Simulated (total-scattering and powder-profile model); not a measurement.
# What X-rays and neutrons weigh differently in Cs₂CoS₂

Cs₂CoS₂ (space group Ibam, No. 72), a = 7.393 Å, b = 13.909 Å and c = 6.253 Å (computed by DFT). Both functions were computed from this structure, cut at Q = 20 Å⁻¹.

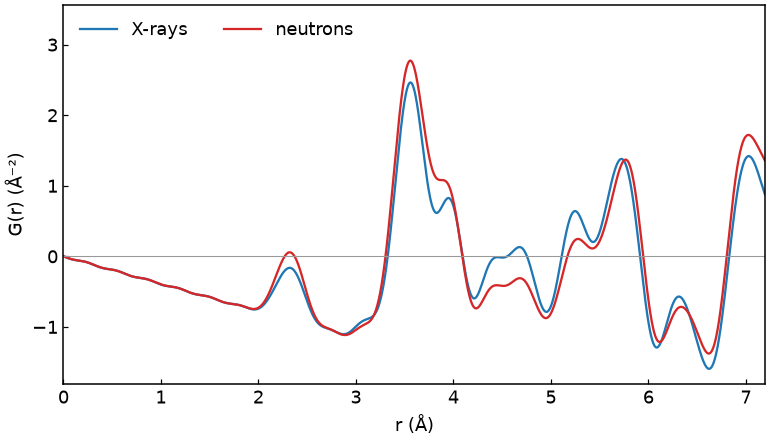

Every pair of atoms contributes at the same distance to both curves, but not with the same weight, since it counts by the product of what both atoms scatter. Cs–Cs pairs, nearest at 4.00 Å, have a weight of 2.65 with X-rays and 2.03 with neutrons (1 would be a pair of average scatterers). X-rays weigh atoms by their electrons (Cs 55, Co 27 and S 16), neutrons by nuclear scattering lengths (Cs 5.4 fm, Co 2.5 fm and S 2.8 fm). Whether Cs₂CoS₂ takes this structure at room conditions isn't tested here.
